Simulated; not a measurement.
# AsF (triplet): correlated methods under varied settings

What do other methods and options give for AsF (triplet) at this geometry, and how long do they take?

Method: the settings change from run to run; program: unnamed code, Gaussian basis.

16 further runs of the same task are left out: 7 that didn't finish, 9 set aside as unsound or not needed. Runs told in other sessions of the task aren't counted.

### 1 The system

The geometry is a PBE0/def2-TZVP stationary point (not a proven minimum). No spin-orbit coupling is included. The filled d shell of As may be among the frozen orbitals whatever the setting's name suggests.

2 atoms, charge 0, spin multiplicity 3.

Atoms are counted from 1 here; the program's logs count them from 0.

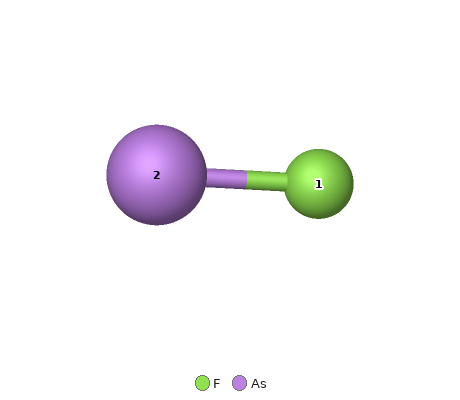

The structure; fluorine green, arsenic purple; atoms are numbered from 1 in the order of the file.

### 2 MP2 on ROHF/def2-mTZVP

File in.yaml:

```yaml
crystal:
  periodic: [false, false, false]
  atoms:
    - {symbol: F, position_ang: [0.000000, 0.000000, 0.000000]}
    - {symbol: As, position_ang: [0.000000, 0.000000, 1.741200]}
basis:
  gaussian: {orbitals: def2-mTZVP}
magnetization: {spin_polarized: false, initial_magnetization: 2}
correlation: {method: mp2, electrons: outside_noble_gas}
```

On the command line:

```console
> dft run in.yaml --threads 1 --pin off --events-out ev --progress --plain --max-ram 2393MiB
```

The log of the run:

```text
Functional definition: HF
  name "HF"
  cite "Fock, Z. Phys. 61, 126 (1930) doi:10.1007/BF01340294"
  parent pbe
  exchange = exact_x
  correlation = 0
519 factors; integrals over basis functions are off by at most 1.0e-3 eV
mean field evaluation 1: about -63501.2716 eV, gradient 2.5e1 eV
mean field evaluation 2: about -63501.2725 eV, gradient 2.5e1 eV
mean field evaluation 4: about -63502.5056 eV, gradient 1.7e0 eV
mean field evaluation 8: about -63502.5170 eV, gradient 1.1e-1 eV
mean field -63502.51712052 eV, -2333.6744606271 hartree, gradient 3.0e-6 eV, S^2 2.000000; 0 other end points of the search recorded, 0 dependent functions left out
mean field evaluation 16: about -63502.2007 eV, gradient 1.2e1 eV
15 core orbitals not correlated: weight in the atoms' cores, before any rotation towards them, 0.998 or more for the frozen orbitals, at most 0.002 for the correlated occupied ones
reference -63502.51712052 eV, -2333.6744606271 hartree; 7, 5 occupied and 33, 35 virtual orbitals, 519 factors
second order -7.46065142 eV of doubles, -0.06869381 eV of singles
Total energy: -63510.04646575 eV, -2333.9511589607 hartree
```

It took 0.78 s on 1 thread of Arm Neoverse V1, shared host.

### 3 CCSD(T) on UHF/6-31G*

File in.yaml:

```yaml
crystal:
  periodic: [false, false, false]
  atoms:
    - {symbol: F, position_ang: [0.000000, 0.000000, 0.000000]}
    - {symbol: As, position_ang: [0.000000, 0.000000, 1.741200]}
basis:
  gaussian: {orbitals: "6-31G*"}
magnetization: {spin_polarized: true, initial_magnetization: 2}
hamiltonian: {pseudopotentials: {relativity: none}}
correlation: {method: ccsd_t, electrons: valence}
```

Launched as before.

The log of the run:

```text
Functional definition: HF
  name "HF"
  cite "Fock, Z. Phys. 61, 126 (1930) doi:10.1007/BF01340294"
  parent pbe
  exchange = exact_x
  correlation = 0
456 factors; integrals over basis functions are off by at most 6.2e-4 eV
mean field evaluation 1: about -63492.3470 eV, gradient 1.5e1 eV
mean field evaluation 2: about -63492.3663 eV, gradient 1.5e1 eV
mean field evaluation 4: about -63493.4299 eV, gradient 2.1e0 eV
mean field evaluation 8: about -63493.4895 eV, gradient 1.4e-1 eV
mean field evaluation 16: about -63493.0856 eV, gradient 9.9e0 eV
mean field evaluation 32: about -63489.3685 eV, gradient 7.7e-2 eV
mean field -63493.48969087 eV, -2333.3427087065 hartree, gradient 2.5e-6 eV, S^2 2.019556; 0 other end points of the search recorded, 0 dependent functions left out
10 core orbitals not correlated: weight in the atoms' cores, before any rotation towards them, 1.000 or more for the frozen orbitals, at most 0.000 for the correlated occupied ones
reference -63493.48969087 eV, -2333.3427087065 hartree; 12, 10 occupied and 28, 30 virtual orbitals, 456 factors
second order -10.97393217 eV of doubles, -0.00000000 eV of singles
cycle   1  -10.59514027 eV  change    3.8e-1 eV  update   8.9e-2
cycle   2  -10.89786759 eV  change   -3.0e-1 eV  update   2.9e-2
cycle   3  -10.97856289 eV  change   -8.1e-2 eV  update   1.9e-2
cycle   4  -10.96795382 eV  change    1.1e-2 eV  update   6.0e-3
cycle   5  -10.96905097 eV  change   -1.1e-3 eV  update   2.7e-3
cycle   6  -10.96979951 eV  change   -7.5e-4 eV  update   7.6e-4
cycle   7  -10.96949445 eV  change    3.1e-4 eV  update   2.8e-4
cycle   8  -10.96955340 eV  change   -5.9e-5 eV  update   9.6e-5
cycle   9  -10.96960827 eV  change   -5.5e-5 eV  update   3.4e-5
cycle  10  -10.96959855 eV  change    9.7e-6 eV  update   1.2e-5
perturbative correction -0.20576814 eV, -0.0075618396 hartree
Total energy: -63504.66505756 eV, -2333.7533958572 hartree
```

Wall time 1.9 s (1 thread of Arm Neoverse V1, shared host).

From the report: ⟨S²⟩ of the determinant 2.020 (pure triplet: 2.00); correlation -11.1754 eV; T1 0.016; largest double amplitude 0.05.

### 4 NEVPT4(SD)(6,5)/STO-3G

File in.yaml:

```yaml
crystal:
  periodic: [false, false, false]
  atoms:
    - {symbol: F, position_ang: [0.000000, 0.000000, 0.000000]}
    - {symbol: As, position_ang: [0.000000, 0.000000, 1.741200]}
basis:
  gaussian: {orbitals: STO-3G}
magnetization: {spin_polarized: false, initial_magnetization: 2}
correlation: {method: fic_nevpt4_sd, electrons: all, active_space: {window: {electrons: 6, orbitals: 5}}}
```

Same command.

The log of the run:

```text
Functional definition: HF
  name "HF"
  cite "Fock, Z. Phys. 61, 126 (1930) doi:10.1007/BF01340294"
  parent pbe
  exchange = exact_x
  correlation = 0
245 factors; integrals over basis functions are off by at most 3.1e-5 eV
mean field evaluation 1: about -62783.7045 eV, gradient 1.1e1 eV
mean field evaluation 2: about -62783.7473 eV, gradient 1.1e1 eV
mean field evaluation 4: about -62784.4870 eV, gradient 2.0e0 eV
mean field evaluation 8: about -62784.5248 eV, gradient 5.8e-6 eV
mean field -62784.52484243 eV, -2307.2887310798 hartree, gradient 1.8e-6 eV, S^2 2.000000; 0 other end points of the search recorded, 0 dependent functions left out
reference -62784.52484243 eV, -2307.2887310798 hartree; 22, 20 occupied and 1, 3 virtual orbitals, 245 factors
state -62785.49510391 eV, -2307.3243875318 hartree
state -62785.49510391 eV, -2307.3243875318 hartree; corrected -62785.80118750 eV, -2307.3356358960 hartree
Total energy: -62785.80118750 eV, -2307.3356358960 hartree
```

It took 0.66 s on 1 thread of Arm Neoverse V1, shared host.

From the report: 52 determinants; active occupations 1.99, 1.94, 1.01, 1.00, 0.06.

### 5 CASSCF(6,5)/STO-3G

Changes to in.yaml since step 4:

```diff
@@ -8,2 +8,5 @@
 magnetization: {spin_polarized: false, initial_magnetization: 2}
-correlation: {method: fic_nevpt4_sd, electrons: all, active_space: {window: {electrons: 6, orbitals: 5}}}
+hamiltonian: {pseudopotentials: {relativity: scalar}}
+correlation: {active_space: {window: {electrons: 6, orbitals: 5}}}
+accuracy: high
+output: {forces: true}
```

The command is unchanged.

The log of the run:

```text
Functional definition: HF
  name "HF"
  cite "Fock, Z. Phys. 61, 126 (1930) doi:10.1007/BF01340294"
  parent pbe
  exchange = exact_x
  correlation = 0
297 factors; integrals over basis functions are off by at most 4.0e-9 eV
mean field evaluation 1: about -63305.9030 eV, gradient 1.1e1 eV
mean field evaluation 2: about -63305.9694 eV, gradient 1.1e1 eV
mean field evaluation 4: about -63306.7103 eV, gradient 2.0e0 eV
mean field evaluation 8: about -63306.7494 eV, gradient 6.0e-6 eV
mean field -63306.74942604 eV, -2326.4801305510 hartree, gradient 5.3e-8 eV, S^2 2.000000; 0 other end points of the search recorded, 0 dependent functions left out
reference -63306.74942604 eV, -2326.4801305510 hartree; 22, 20 occupied and 1, 3 virtual orbitals, 297 factors
state -63307.73544968 eV, -2326.5163662514 hartree
the calculation of the forces begins
Total energy: -63307.73544968 eV, -2326.5163662514 hartree
Relativity: scalar
Atom 0 at     0.000000     0.000000     0.000000 Å, force     0.000000    -0.000000    -1.189944 eV/Å
Atom 1 at     0.000000     0.000000     1.741200 Å, force    -0.000000     0.000000     1.189944 eV/Å
Dipole moment:     0.000000    -0.000000     0.045750 e Å
```

Run time: 0.54 s. Hardware: 1 thread of Arm Neoverse V1, shared host.

From the report: 100 determinants; active occupations 1.99, 1.94, 1.01, 1.00, 0.06.

### 6 BCCD/aug-cc-pVDZ

File in.yaml:

```yaml
crystal:
  periodic: [false, false, false]
  atoms:
    - {symbol: F, position_ang: [0.000000, 0.000000, 0.000000]}
    - {symbol: As, position_ang: [0.000000, 0.000000, 1.741200]}
basis:
  gaussian: {orbitals: aug-cc-pVDZ}
magnetization: {spin_polarized: true, initial_magnetization: 2}
hamiltonian: {xc: {name: PBE0}, pseudopotentials: {relativity: scalar}}
correlation: {method: bccd, electrons: outside_noble_gas}
scf: {lower_state_search: full}
```

The command is unchanged.

The log of the run:

```text
Functional definition: PBE0
  name "PBE0"
  cite "Adamo & Barone, J. Chem. Phys. 110, 6158 (1999) doi:10.1063/1.478522"
  cite "Perdew, Burke & Ernzerhof, Phys. Rev. Lett. 77, 3865 (1996) doi:10.1103/PhysRevLett.77.3865"
  parent pbe
  parameter a = 0.25
  parameter kappa = 0.804
  parameter beta = 0.06672455060314922
  exchange = (1 - a)*pbe_x(kappa = kappa, mu = beta*pi^2/3) + a*exact_x
  correlation = pbe_c(beta = beta)
635 factors; integrals over basis functions are off by at most 9.3e-4 eV
mean field evaluation 1: about -64075.8381 eV, gradient 2.0e1 eV
mean field evaluation 2: about -64075.8382 eV, gradient 2.0e1 eV
mean field evaluation 4: about -64077.2212 eV, gradient 1.6e0 eV
mean field evaluation 8: about -64077.2389 eV, gradient 3.8e-2 eV
mean field evaluation 16: about -64077.2389 eV, gradient 3.1e-6 eV
mean field evaluation 32: about -64077.2389 eV, gradient 5.3e-4 eV
mean field -64077.23892324 eV, -2354.7950973167 hartree, gradient 3.1e-6 eV, S^2 2.004278; 2 other end points of the search recorded, 0 dependent functions left out
15 core orbitals not correlated: weight in the atoms' cores, before any rotation towards them, 0.997 or more for the frozen orbitals, at most 0.002 for the correlated occupied ones
reference -64031.01074800 eV, -2353.0962432112 hartree; 7, 5 occupied and 37, 39 virtual orbitals, 635 factors
second order -8.10209733 eV of doubles, -0.26316858 eV of singles
cycle   1  -7.89963419 eV  change    4.5e-1 eV  update   1.1e-1
cycle   2  -8.21728427 eV  change   -3.2e-1 eV  update   6.3e-2
cycle   3  -8.29283777 eV  change   -7.6e-2 eV  update   1.2e-2
cycle   4  -8.29761116 eV  change   -4.8e-3 eV  update   3.6e-3
cycle   5  -8.29780692 eV  change   -2.0e-4 eV  update   1.4e-3
cycle   6  -8.29799963 eV  change   -1.9e-4 eV  update   6.2e-4
cycle   7  -8.29792463 eV  change    7.5e-5 eV  update   2.9e-4
cycle   8  -8.29794269 eV  change   -1.8e-5 eV  update   1.0e-4
cycle   9  -8.29798348 eV  change   -4.1e-5 eV  update   3.7e-5
cycle  10  -8.29797790 eV  change    5.6e-6 eV  update   1.3e-5
Total energy: -64039.30872590 eV, -2353.4011882744 hartree
Relativity: scalar
```

It took 4.7 s on 1 thread of Arm Neoverse V1, shared host.

From the report: ⟨S²⟩ of the determinant 2.004 (pure triplet: 2.00); correlation -8.2980 eV; largest double amplitude 0.04.

### 7 The runs in one table

```
                                              level         correlated  functions  energy (eV)    time
                             MP2 on ROHF/def2-mTZVP  outside noble gas         55  -63510.0465  0.78 s
                              CCSD(T) on UHF/6-31G*            valence         50  -63504.6651   1.9 s
                             NEVPT4(SD)(6,5)/STO-3G                all         23  -62785.8012  0.66 s
                CASSCF(6,5)/STO-3G (relativity set)                            23  -63307.7354  0.54 s
BCCD/aug-cc-pVDZ (on PBE0 orbitals, relativity set)  outside noble gas         59  -64039.3087   4.7 s
```

### 8 Results

```
quantity                                                       value
    runs                                                           5
quickest                 CASSCF(6,5)/STO-3G (relativity set), 0.54 s
 slowest  BCCD/aug-cc-pVDZ (on PBE0 orbitals, relativity set), 4.7 s
```

Total energies in different bases, with other cores or another treatment of relativity can't be set against each other. «valence» and «outside noble gas» are the program's key words; the logs give how many orbitals each freezes, and for Ga to Kr the 3d shell needn't follow the word's plain sense. BCCD/aug-cc-pVDZ (on PBE0 orbitals, relativity set) took 9 times as long as CASSCF(6,5)/STO-3G (relativity set); the jobs differ in more than the method.
